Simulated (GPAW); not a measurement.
# CaS (Oldhamite): what the settings do to the optical spectrum

Aim: to see which settings the spectrum of CaS (Oldhamite) depends on, and what each costs. The cell comes from an older database entry, whose edges can differ from later determinations, mostly by under a per cent.

Method: DFT, LDA, plane-wave PAW (GPAW data sets), scalar-relativistic, RPA, optical limit, in GPAW 26.7.0.

The database entry behind the starting cell differs from later determinations by our own check (0.1 to 0.3 % short, probably kX units), so it need not match the best structure at ambient conditions.

### 1. The structure

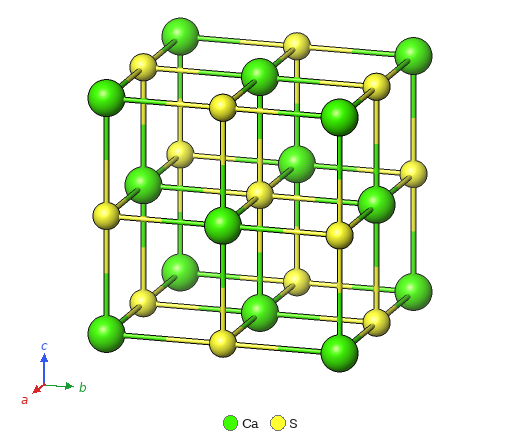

The cell as given, slightly off an axis (calcium green, sulfur yellow). This picture shows the conventional cell, with its axes. Some periodic images of atoms are drawn too.

### 2. Ground state

The self-consistent density comes first; it also tells whether there is a gap, which decides the occupations and the need for a Drude term.

This step: DFT, LDA, plane-wave PAW (GPAW data sets), scalar-relativistic, ground state (GPAW 26.7.0).

Contents of gs.py:

```python
from ase import Atoms
from ase.dft.bandgap import bandgap
from gpaw import GPAW, PW, FermiDirac

atoms = Atoms(['Ca', 'S'],
              cell=[[0.000000000000, 2.843000000000, 2.843000000000],
                    [2.843000000000, 0.000000000000, 2.843000000000],
                    [2.843000000000, 2.843000000000, 0.000000000000]],
              scaled_positions=[[0.000000000000, 0.000000000000, 0.000000000000],
                                [0.500000000000, 0.500000000000, 0.500000000000]],
              pbc=[True, True, True])
atoms.calc = GPAW(mode=PW(400), xc='LDA', kpts={'size': (7, 7, 7), 'gamma': True},
                  occupations=FermiDirac(0.05), maxiter=150, txt='gs.txt')
print('energy (eV)', atoms.get_potential_energy())
print('Fermi level (eV)', atoms.calc.get_fermi_level())
print('valence electrons', atoms.calc.get_number_of_electrons())
print('gap (eV)', bandgap(atoms.calc, output=None)[0])
print('direct gap (eV)', bandgap(atoms.calc, direct=True, output=None)[0])
atoms.calc.write('gs.gpw')
```

Command:

```sh
> OMP_NUM_THREADS=1 python gs.py
```

Numbers of over 12 decimals in the logs are rounded to 6 here.

What it wrote:

```text
__  _  _
 | _ |_)|_||  |
 |__||  | ||/\| - 26.7.0

Versions:
  Python: 3.12.14
  ASE:    3.29.0
  Numpy:  2.5.5
  Scipy:  1.18.1
  Libxc:  7.0.0

Input parameters:
  mode=PW(ecut=400.0),
  kpts=MonkhorstPack(size=(7, 7, 7), gamma=True),
  maxiter=150,
  occupations=Occupations(name='fermi-dirac', width=0.05, fixmagmom=False),
  xc=XC(name='LDA')

Diagonalizing LCAO Hamiltonian
Converting LCAO to pw mode

[...]
|          7 |         4.006 |     2.000 |
|          8 |         7.910 |     0.000 |

Gap: 2.692 eV
Transition (v -> c):
  (s=0, k=0, n=7, [0.00, 0.00, 0.00]) -> (s=0, k=15, n=8, [0.43, 0.43, -0.14])
Direct/indirect transitions are different
Direct gap: 3.608 eV
Transition at: (s=0, k=15, n=7, [0.43, 0.43, -0.14])

--- standard output ---
energy (eV) -11.471653
Fermi level (eV) 5.546683
valence electrons 16.0
gap (eV) 2.692468
direct gap (eV) 3.607595
[key lines of the parts left out:]
Converged in 9 steps
Free energy:     -11.471653
dipole moment: (-18.824398, -18.824398, -18.824398)  # |e|*Ang
```

Run time: 3.5 s. Hardware: 1 thread of Arm Neoverse V1, shared host; peak memory 0.15 GiB.

Numbers from this step:

* energy: -11.47 eV
* Fermi energy: 5.547 eV
* gap on the k-mesh: 2.692 eV
* direct gap on the mesh: 3.608 eV
* electrons: 16

There is a gap, 2.69 eV on this mesh (points off the mesh can give less), so no carriers' term is needed.

### 3. Bands for the response

The response needs many more empty bands than the density does.

This step: DFT, LDA, plane-wave PAW (GPAW data sets), scalar-relativistic, bands at fixed density (GPAW 26.7.0).

Contents of nscf.py:

```python
from ase.dft.bandgap import bandgap
from gpaw import GPAW, FermiDirac

calc = GPAW('gs.gpw').fixed_density(kpts={'size': (16, 16, 16), 'gamma': True}, nbands=38, convergence={'bands': 32},
                                    occupations=FermiDirac(0.001), txt='nscf.txt')
print('gap (eV)', bandgap(calc, output=None)[0])
print('direct gap (eV)', bandgap(calc, direct=True, output=None)[0])
print('top band over the Fermi level (eV)', min(calc.get_eigenvalues(kpt=k)[31] for k in range(len(calc.get_ibz_k_points()))) - calc.get_fermi_level())
calc.write('full.gpw', mode='all')
```

Command:

```sh
> OMP_NUM_THREADS=1 python nscf.py
```

What it wrote:

```text
Diagonalizing LCAO Hamiltonian
Converting LCAO to pw mode
convergence criteria:
- Maximum integral of absolute [eigenst]ate change: 4e-08 eV^2 / valence electron
maximum number of iterations: 150

SCF iterations
|iter     |      energy | eigst |  dens |
|iter:   1||             | +3.47 |       |
|iter:   2||             | +1.81 |       |
|iter:   3||             | +0.20 |       |
[...]
|iter:  10||             | -6.54 |       |
|iter:  11||             | -7.20 |       |
|iter:  12||             | -7.74c|       |
SCF steps: 12
  __  _  _
 | _ |_)|_||  |
 |__||  | ||/\| - 26.7.0

Versions:
  Python: 3.12.14
  ASE:    3.29.0
  Numpy:  2.5.5
  Scipy:  1.18.1
  Libxc:  7.0.0

Input parameters:
  mode=PW(ecut=400.0),
  convergence={'bands': 32},
  gpts=array([20, 20, 20]),
  kpts=MonkhorstPack(size=(16, 16, 16), gamma=True),
  maxiter=150,
  nbands=38,
  occupations=Occupations(name='fermi-dirac', width=0.001, fixmagmom=False),
  parallel={},
  xc=XC(name='LDA')

--- standard output ---
gap (eV) 2.163809
direct gap (eV) 2.990098
top band over the Fermi level (eV) 25.459759
```

Wall time 79 s (1 thread); peak memory 0.24 GiB.

Numbers from this step:

| Item | Value |
| --- | --- |
| gap on the k-mesh | 2.164 eV |
| direct gap on the mesh | 2.990 eV |

### 4. Dielectric function, RPA

Transitions between filled and empty bands, summed over the zone, give the optical response, so mesh, band count and broadening shape it.

The induced potential is part of this response.

This step: DFT, LDA, plane-wave PAW (GPAW data sets), scalar-relativistic, RPA, optical limit (GPAW 26.7.0).

Contents of df.py:

```python
from gpaw.response.df import DielectricFunction

df = DielectricFunction('full.gpw', frequencies={'type': 'nonlinear', 'domega0': 0.03, 'omega2': 8},
                        ecut=30,
                        eta=0.15,
                        nbands=32,
                        txt='df.txt')
for direction in ['x']:
    df.get_dielectric_function(xc='RPA', direction=direction, filename=f'df_{direction}.csv')
```

Command:

```sh
> OMP_NUM_THREADS=1 python df.py
```

What it wrote:

```text
Using integrator: PointIntegrator
NonLinearFrequencyDescriptor(from 0.000 to 69.634 eV, 505 points)
Nonperiodic BCs:  [False False False]
Using integrator: PointIntegrator
NonLinearFrequencyDescriptor(from 0.000 to 69.634 eV, 505 points)
Nonperiodic BCs:  [False False False]

Calculating chi0 body with:
    Ground state adapter containing:
    Number of spins: 1
    Number of kpoints: 4096
    Number of irreducible kpoints: 145
    Number of completely occupied states: 8
    Number of partially occupied states: 8

    Linear response parametrization:
    q_c: [0.0, 0.0, 0.0]
[...]
Calculating chi0 optical extensions with:
    Ground state adapter containing:
    Number of spins: 1
    Number of kpoints: 4096
    Number of irreducible kpoints: 145
    Number of completely occupied states: 8
    Number of partially occupied states: 8

    Linear response parametrization:
    Number of frequency points: 505
    Planewave cutoff: 30.0
    Number of bands: 32
    Number of planewaves: 15
    Broadening (eta): 0.15
Integrating chi0 head and wings.

Symmetries of q_c:
    Direct symmetries (Uq -> q): 48
    Indirect symmetries (TUq -> q): 0
In total 48 allowed symmetries.

145 groups of equivalent kpoints. 96.4599609375% reduction.

Integral kind: spectral function wings
```

Elapsed: 12 s, on 1 thread; peak memory 0.22 GiB.

Read-outs, printed or worked out from the files:

| Quantity | Value |
| --- | --- |
| electronic dielectric constant ε∞, mean over x, y and z (by symmetry where fewer were run) | 4.982 |
| main peak of Im epsilon, first axis | 6.023 eV |

Values under the direct gap are tails of Lorentzian lines. The Im ε, E ∥ x by photon energy; read off at these points:

| photon energy (eV) | Im ε, E ∥ x |
| --- | --- |
| 0 | 0 |
| 2 | 0.122 |
| 4 | 3.77 |
| 6 | 6.48 |
| 8 | 4.84 |
| 10 | 1.37 |
| 12 | 1.95 |
| 14 | 0.801 |
| 16 | 0.709 |
| 18 | 0.546 |

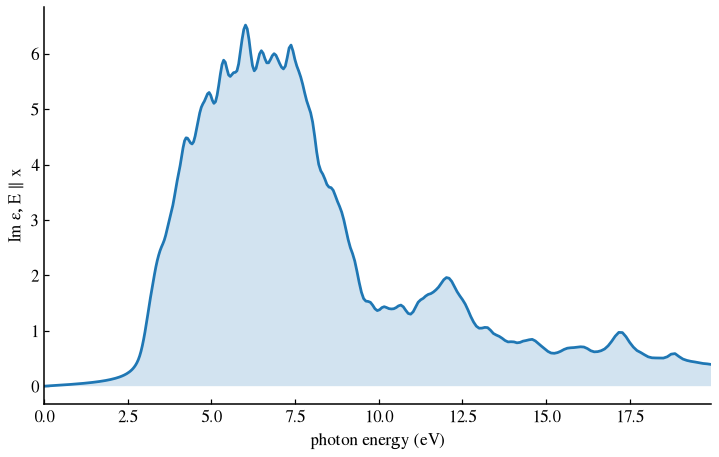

Im ε, E ∥ x, plotted against photon energy.

The Im ε, E ∥ x has its highest peak at 6.02 eV. 

### 5. Fewer bands

The geometry of step 4 again, with the band count changed.

How many empty bands does the window need?

df.py, as its differences from that of step 4:

```diff
@@ -5,3 +5,3 @@
                         eta=0.15,
-                        nbands=32,
+                        nbands=16,
                         txt='df.txt')
```

Command:

```sh
> OMP_NUM_THREADS=1 python df.py
```

What it wrote:

```text
Using integrator: PointIntegrator
NonLinearFrequencyDescriptor(from 0.000 to 51.823 eV, 470 points)
Nonperiodic BCs:  [False False False]
Using integrator: PointIntegrator
NonLinearFrequencyDescriptor(from 0.000 to 51.823 eV, 470 points)
Nonperiodic BCs:  [False False False]

Calculating chi0 body with:
    Ground state adapter containing:
    Number of spins: 1
    Number of kpoints: 4096
    Number of irreducible kpoints: 145
    Number of completely occupied states: 8
    Number of partially occupied states: 8

    Linear response parametrization:
    q_c: [0.0, 0.0, 0.0]
[...]
Calculating chi0 optical extensions with:
    Ground state adapter containing:
    Number of spins: 1
    Number of kpoints: 4096
    Number of irreducible kpoints: 145
    Number of completely occupied states: 8
    Number of partially occupied states: 8

    Linear response parametrization:
    Number of frequency points: 470
    Planewave cutoff: 30.0
    Number of bands: 16
    Number of planewaves: 15
    Broadening (eta): 0.15
Integrating chi0 head and wings.

Symmetries of q_c:
    Direct symmetries (Uq -> q): 48
    Indirect symmetries (TUq -> q): 0
In total 48 allowed symmetries.

145 groups of equivalent kpoints. 96.4599609375% reduction.

Integral kind: spectral function wings
```

The job ended after 6.7 s (1 thread; peak memory 0.23 GiB).

Read-outs, printed or worked out from the files:

| Item | Value |
| --- | --- |
| electronic dielectric constant ε∞, mean over x, y and z (by symmetry where fewer were run) | 4.896 |
| main peak of Im epsilon, first axis | 6.031 eV |

The runs together. The Im ε by photon energy; read off at these points:

| photon energy (eV) | base run | fewer bands |
| --- | --- | --- |
| 0 | 0 | 0 |
| 1 | 0.0417 | 0.0409 |
| 2 | 0.122 | 0.119 |
| 3 | 0.920 | 0.881 |
| 4 | 3.77 | 3.63 |
| 5 | 5.22 | 5.13 |
| 6 | 6.48 | 6.40 |
| 7 | 5.88 | 5.94 |
| 8 | 4.84 | 5.10 |
| 9 | 2.89 | 3.23 |
| 10 | 1.37 | 1.62 |
| 11 | 1.33 | 1.78 |
| 12 | 1.95 | 2.94 |
| 13 | 1.05 | - |
| 14 | 0.801 | - |
| 15 | 0.654 | - |
| 16 | 0.709 | - |
| 17 | 0.846 | - |
| 18 | 0.546 | - |
| 19 | 0.523 | - |

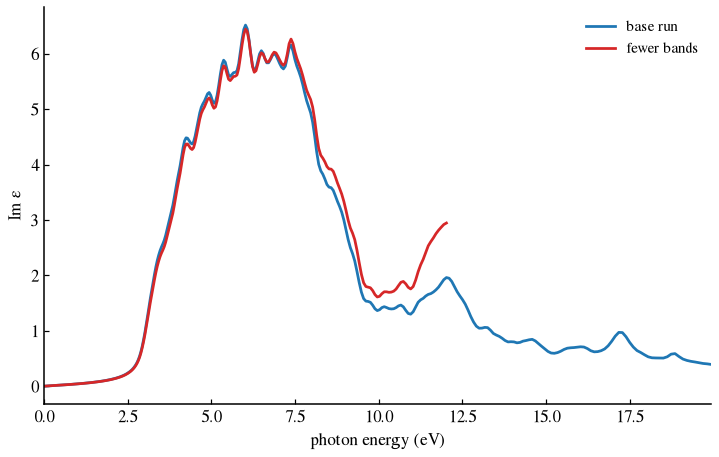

Im ε against photon energy.

ε∞ goes from 4.98 to 4.90 and the main peak hardly moves (6.023 to 6.031 eV), at about the same cost with the bands' step included (this step alone took 6.7 s, against 12 s).

The Im ε (base run) has its highest peak at 6.02 eV. 

### 6. Broadening, 0.5 eV

The broadening is typed; it stands in for lifetimes and for the finite mesh, and it sets peak heights.

df.py, as its differences from that of step 5:

```diff
@@ -4,4 +4,4 @@
                         ecut=30,
-                        eta=0.15,
-                        nbands=16,
+                        eta=0.5,
+                        nbands=32,
                         txt='df.txt')
```

Command:

```sh
> OMP_NUM_THREADS=1 python df.py
```

What it wrote:

```text
Using integrator: PointIntegrator
NonLinearFrequencyDescriptor(from 0.000 to 69.634 eV, 505 points)
Nonperiodic BCs:  [False False False]
Using integrator: PointIntegrator
NonLinearFrequencyDescriptor(from 0.000 to 69.634 eV, 505 points)
Nonperiodic BCs:  [False False False]

Calculating chi0 body with:
    Ground state adapter containing:
    Number of spins: 1
    Number of kpoints: 4096
    Number of irreducible kpoints: 145
    Number of completely occupied states: 8
    Number of partially occupied states: 8

    Linear response parametrization:
    q_c: [0.0, 0.0, 0.0]
[...]
Calculating chi0 optical extensions with:
    Ground state adapter containing:
    Number of spins: 1
    Number of kpoints: 4096
    Number of irreducible kpoints: 145
    Number of completely occupied states: 8
    Number of partially occupied states: 8

    Linear response parametrization:
    Number of frequency points: 505
    Planewave cutoff: 30.0
    Number of bands: 32
    Number of planewaves: 15
    Broadening (eta): 0.5
Integrating chi0 head and wings.

Symmetries of q_c:
    Direct symmetries (Uq -> q): 48
    Indirect symmetries (TUq -> q): 0
In total 48 allowed symmetries.

145 groups of equivalent kpoints. 96.4599609375% reduction.

Integral kind: spectral function wings
```

Elapsed: 12 s, on 1 thread; peak memory 0.23 GiB.

Numbers from this step:

```
electronic dielectric constant ε∞, mean over x, y and z (by symmetry where fewer were run) : 4.954
main peak of Im epsilon, first axis                                                        : 6.134 eV
```

The runs together. The Im ε by photon energy; read off at these points:

| photon energy (eV) | base run | broadening, 0.5 eV |
| --- | --- | --- |
| 0 | 0 | 0 |
| 2 | 0.122 | 0.382 |
| 4 | 3.77 | 3.34 |
| 6 | 6.48 | 5.37 |
| 8 | 4.84 | 4.33 |
| 10 | 1.37 | 1.71 |
| 12 | 1.95 | 1.66 |
| 14 | 0.801 | 0.894 |
| 16 | 0.709 | 0.715 |
| 18 | 0.546 | 0.611 |

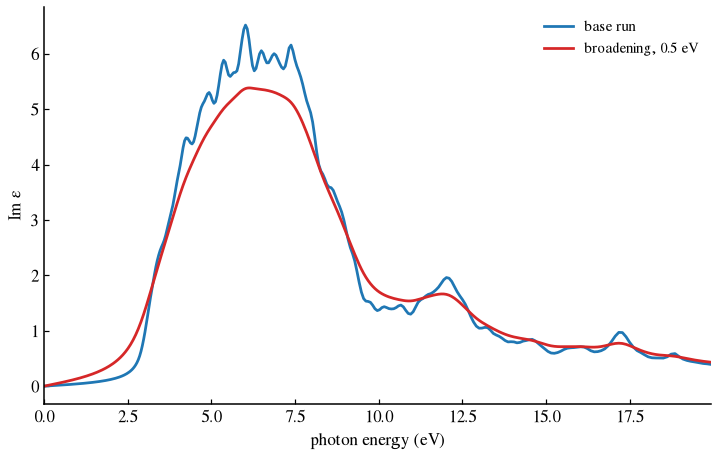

Im ε, plotted against photon energy.

ε∞ goes from 4.98 to 4.95 and the main peak goes from 6.02 to 6.13 eV, at about the same cost with the bands' step included (this step alone took 12 s, against 12 s).

The Im ε (base run) has its highest peak at 6.02 eV. 

### 7. Tetrahedron sum

Another way to do the sum over the zone.

df.py, as its differences from that of step 6:

```diff
@@ -4,4 +4,5 @@
                         ecut=30,
-                        eta=0.5,
+                        eta=0.15,
                         nbands=32,
+                        integrationmode='tetrahedron integration',
                         txt='df.txt')
```

Command:

```sh
> OMP_NUM_THREADS=1 python df.py
```

What it wrote:

```text
Using integrator: TetrahedronIntegrator
NonLinearFrequencyDescriptor(from 0.000 to 69.634 eV, 505 points)
Nonperiodic BCs:  [False False False]
Using integrator: TetrahedronIntegrator
NonLinearFrequencyDescriptor(from 0.000 to 69.634 eV, 505 points)
Nonperiodic BCs:  [False False False]

Calculating chi0 body with:
    Ground state adapter containing:
    Number of spins: 1
    Number of kpoints: 4096
    Number of irreducible kpoints: 145
    Number of completely occupied states: 8
    Number of partially occupied states: 8

    Linear response parametrization:
[...]
Calculating chi0 optical extensions with:
    Ground state adapter containing:
    Number of spins: 1
    Number of kpoints: 4096
    Number of irreducible kpoints: 145
    Number of completely occupied states: 8
    Number of partially occupied states: 8

    Linear response parametrization:
    Number of frequency points: 505
    Planewave cutoff: 30.0
    Number of bands: 32
    Number of planewaves: 15
    Broadening (eta): 0.15
Integrating chi0 head and wings.

Symmetries of q_c:
    Direct symmetries (Uq -> q): 48
    Indirect symmetries (TUq -> q): 0
In total 48 allowed symmetries.

145 groups of equivalent kpoints. 96.4599609375% reduction.
```

It took 14 s on 1 thread; peak memory 0.24 GiB.

Read-outs, printed or worked out from the files:

- electronic dielectric constant ε∞, mean over x, y and z (by symmetry where fewer were run): 4.966
- main peak of Im epsilon, first axis: 5.945 eV

The tetrahedron sum gives smoother curves; where it departs from the point sum, at least one of the two isn't converged on this mesh.

The runs together. Im ε against photon energy; read off at these points:

| photon energy (eV) | base run | tetrahedron sum |
| --- | --- | --- |
| 0 | 0 | 0 |
| 2 | 0.122 | 0.116 |
| 4 | 3.77 | 3.75 |
| 6 | 6.48 | 6.25 |
| 8 | 4.84 | 4.70 |
| 10 | 1.37 | 1.39 |
| 12 | 1.95 | 1.93 |
| 14 | 0.801 | 0.783 |
| 16 | 0.709 | 0.730 |
| 18 | 0.546 | 0.555 |

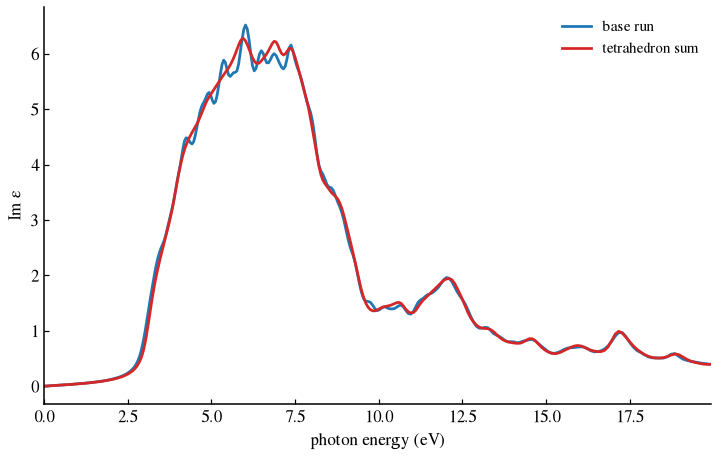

Im ε against photon energy.

ε∞ goes from 4.98 to 4.97 and the main peak goes from 6.02 to 5.95 eV, at about the same cost with the bands' step included (this step alone took 14 s, against 12 s).

### 8. The ladder

Times include the step that made the bands; memory is that of the last step alone.

Times are for 1 thread of Arm Neoverse V1, shared host. The series side by side:

| no. | run | electronic dielectric constant ε∞, mean over x, y and z (by symmetry where fewer were run) | main peak of Im epsilon, first axis (eV) | time | memory (GiB) |
| --- | --- | --- | --- | --- | --- |
| 1 | dielectric function, RPA | 4.982 | 6.023 | 91 s | 0.22 |
| 2 | fewer bands | 4.896 | 6.031 | 86 s | 0.23 |
| 3 | broadening, 0.5 eV | 4.954 | 6.134 | 91 s | 0.23 |
| 4 | tetrahedron sum | 4.966 | 5.945 | 93 s | 0.24 |

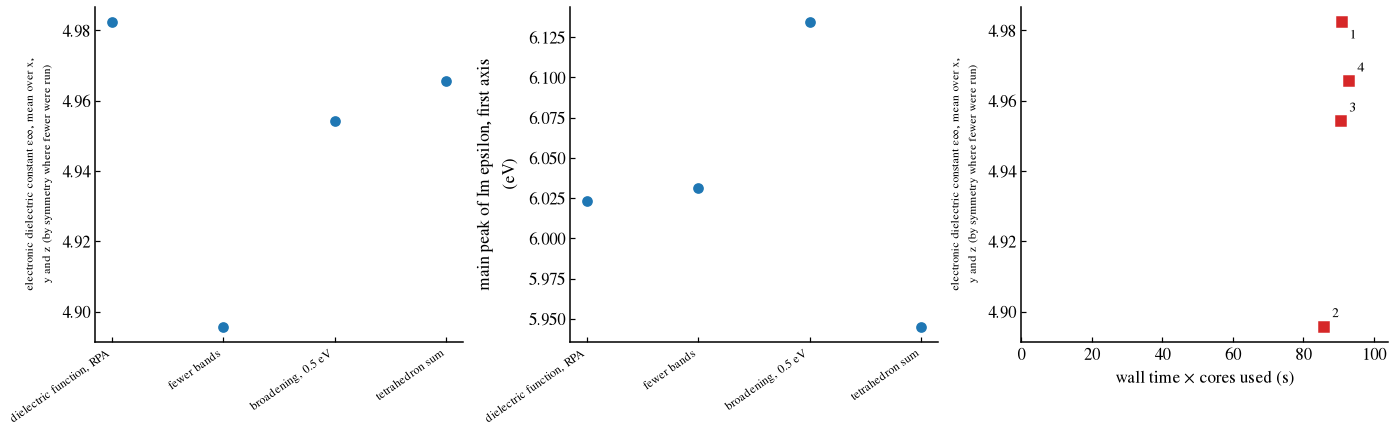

The series as plots; the last panel sets the first result against cost, with the runs numbered as in the table.

### 9. Outcome

- electronic dielectric constant ε∞, mean over x, y and z (by symmetry where fewer were run) (RPA): 4.98
- main peak of Im epsilon, first axis: 6.02 eV

**Reading.** ε∞ moves most in “fewer bands” (-2 %). It changes by under 1 % in “broadening, 0.5 eV” and “tetrahedron sum”. On the mesh the gap is 2.16 eV and the least direct gap 2.99 eV, so on this mesh the band edges lie at different points. Across the runs of step 8 the electronic dielectric constant ε∞, mean over x, y and z (by symmetry where fewer were run) runs from 4.896 (fewer bands) to 4.982 (dielectric function, RPA). Excitons and phonon-assisted transitions are missing; LDA gaps are as a rule too small, which pulls the onset down and ε∞ up. The sum runs over mesh points, so small or evenly spaced maxima can still be ripples of the mesh.

[Machine, clock and banner lines and Python warnings are left out of the logs.]

[Logs are printed without paths, hosts, clocks, repeated set-up lines and the standing remarks that a program may print on its own settings, such as how far it seeks lower states.]

[Hosts, paths, dates, database ids (printed as entryN), source tags and the programs' standing remarks are cut or masked in the printed files.]
